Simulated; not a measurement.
Run report: C3H12InN, single-point calculation

C3H12InN, computed with RKS CAM-B3LYP-D4/def2-TZVP.

The geometry comes from this level: PBE0-D4/def2-SVP.

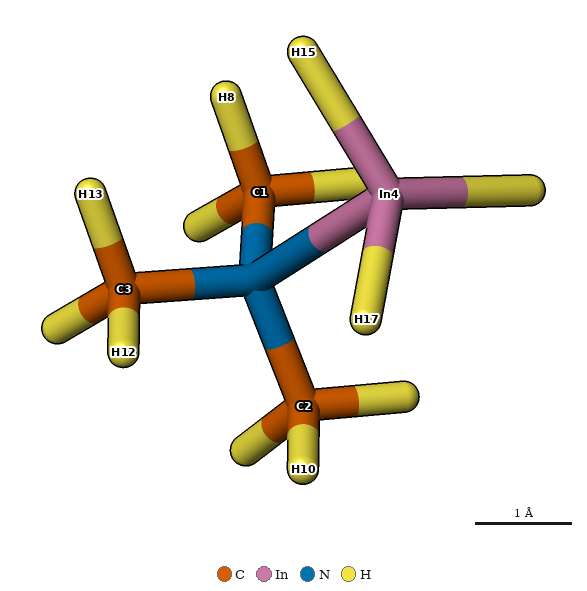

*The structure as given in the input (stick view, seen at an oblique angle; atoms are numbered from 1 in the order of the input). Sticks mark near contacts.*

The input
```yaml
crystal:
  periodic: [false, false, false]
  atoms:
    - {symbol: C, position_ang: [0.635303, 1.226847, 0.687572]}
    - {symbol: C, position_ang: [-1.394806, -0.063240, 0.657338]}
    - {symbol: C, position_ang: [0.737462, -1.176438, 0.674046]}
    - {symbol: In, position_ang: [0.023882, 0.013809, -2.181345]}
    - {symbol: N, position_ang: [-0.002398, -0.001503, 0.224216]}
    - {symbol: H, position_ang: [0.655882, 1.279367, 1.793331]}
    - {symbol: H, position_ang: [0.087011, 2.097394, 0.301100]}
    - {symbol: H, position_ang: [1.666907, 1.273644, 0.311271]}
    - {symbol: H, position_ang: [-1.942920, 0.806428, 0.268439]}
    - {symbol: H, position_ang: [-1.865933, -0.973678, 0.261130]}
    - {symbol: H, position_ang: [-1.474677, -0.070949, 1.761628]}
    - {symbol: H, position_ang: [0.266612, -2.086021, 0.275356]}
    - {symbol: H, position_ang: [1.769847, -1.129729, 0.300091]}
    - {symbol: H, position_ang: [0.760122, -1.241188, 1.779121]}
    - {symbol: H, position_ang: [1.760798, 0.033231, -2.352185]}
    - {symbol: H, position_ang: [-0.857321, 1.508480, -2.371005]}
    - {symbol: H, position_ang: [-0.825770, -1.496463, -2.390093]}
basis:
  gaussian: {orbitals: def2-TZVP, initial_orbitals: start.molden}
hamiltonian: {xc: {name: CAM-B3LYP}, dispersion: d4}
scf: {omitted_lower_state_checks: [starts]}
output: {orbitals: {seedname: orbitals}}
```

Hardware: 4 threads of Arm Neoverse V2, 23 GiB of memory available, shared host.

Command:
```bash
dft run in.yaml --threads 4 --pin off --events-out ev --progress --plain --max-ram 4787MiB
```

Log
```
Functional definition: CAM-B3LYP
  name "CAM-B3LYP"
  cite "Yanai, Tew & Handy, Chem. Phys. Lett. 393, 51 (2004) doi:10.1016/j.cplett.2004.06.011"
  cite "Iikura, Tsuneda, Yanai & Hirao, J. Chem. Phys. 115, 3540 (2001) doi:10.1063/1.1383587"
  cite "Becke, Phys. Rev. A 38, 3098 (1988) doi:10.1103/PhysRevA.38.3098"
  cite "Lee, Yang & Parr, Phys. Rev. B 37, 785 (1988) doi:10.1103/PhysRevB.37.785"
  cite "Vosko, Wilk & Nusair, Can. J. Phys. 58, 1200 (1980) doi:10.1139/p80-159"
  parameter alpha = 0.19
  parameter beta = 0.46
  parameter omega = 0.33/bohr
  parameter ac = 0.81
  # Exact exchange under (alpha + beta erf(omega r))/r, Becke's under what is left of 1/r.
  exchange = (1 - alpha - beta)*b88_x + beta*b88_x_sr(omega) + alpha*exact_x + beta*exact_x_lr(omega)
  correlation = (1 - ac)*vwn5_c + ac*lyp_c
these checks for a lower state are left out or cut short: starts
1688 factors; their error is unknown
526 factors; integrals over basis functions are off by at most 1.1e-5 eV
mean field evaluation 1: about -9968.4491 eV, gradient 7.4e0 eV
mean field evaluation 2: about -9968.5383 eV, gradient 7.9e-2 eV
mean field evaluation 4: about -9968.5410 eV, gradient 3.4e-4 eV
mean field -9968.54102384 eV, -366.3371257064 hartree, gradient 2.6e-5 eV, S^2 0.000000; 0 other end points of the search recorded, 0 dependent functions left out
reference -9968.54119501 eV, -366.3371319967 hartree; 29, 29 occupied and 217, 217 virtual orbitals, 1688 factors
Total energy: -9968.88736988 eV, -366.3498536887 hartree
Checks for a lower state left out: starts
```

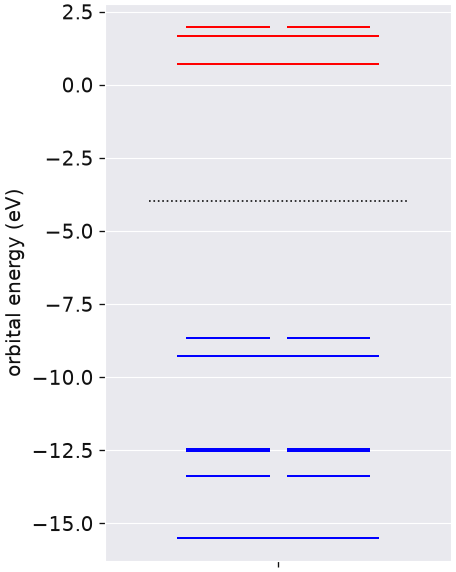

*Orbital energies near the frontier; the dotted line parts filled from empty levels, and levels within 0.02 eV of each other stand side by side.*

Highest filled −8.67 eV, lowest empty 0.73 eV, 9.40 eV apart.

Results in brief

```tsv
quantity	value
outcome	converged
total energy	−9968.8874 eV
mean-field energy	−9968.5412 eV
dispersion energy	−0.3462 eV
SCF solution under orbital rotations	stable
HOMO	−8.67 eV
LUMO	0.73 eV
wall time	4.4 s (CPU time 16 s)
peak memory	0.85 GiB
```
